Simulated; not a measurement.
# MgTe: what strain does to the gap

MgTe (space group P6₃/mmc, No. 194); a = 4.182 Å and c = 6.799 Å. The plane perpendicular to [001] was stretched or squeezed and the cell left free along [001], as in a thin film on a substrate; bands by Quantum ESPRESSO with PBEsol. The gap is that between the band edges, searched over the whole zone.

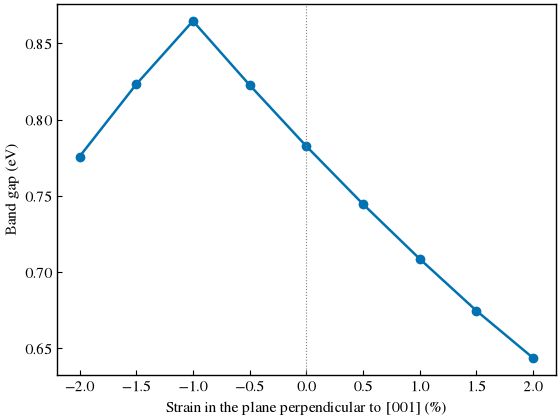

The gap is 0.78 eV without strain. At 0.5 % of compression it widens by 40 meV, at 0.5 % of stretching it narrows by 38 meV. It is largest at −1 %, 0.86 eV. PBEsol as a rule gives gaps that are too small; their change with strain is more reliable. The runs have no spin–orbit coupling. MgTe normally takes another structure (P6₃mc).

Values given without a source come from calculations.

Measured cost of this study's runs, whether or not they are used above (Quantum ESPRESSO's pw.x, PBEsol, MgTe, 4 atoms, cutoff 45 Ry), all on 8 MPI ranks of Arm Neoverse V1, shared host:

| run | k-mesh | dense mesh | runs | wall time |
| --- | --- | --- | --- | --- |
| SCF | 6×6×4 | – | 12 | 6 to 7.6 s each |
| cell relaxation | 6×6×4 | – | 1 | 43 s |
| states at fixed density | 12×12×6 | 12×12×6 | 9 | 12 s each |
| bands at fixed density | – | – | 20 | 4 to 30 s each |

Each time is that of one step. Some steps read the files of earlier runs, which need not all be listed here.

[This study's Quantum ESPRESSO runs used version 7.5.]
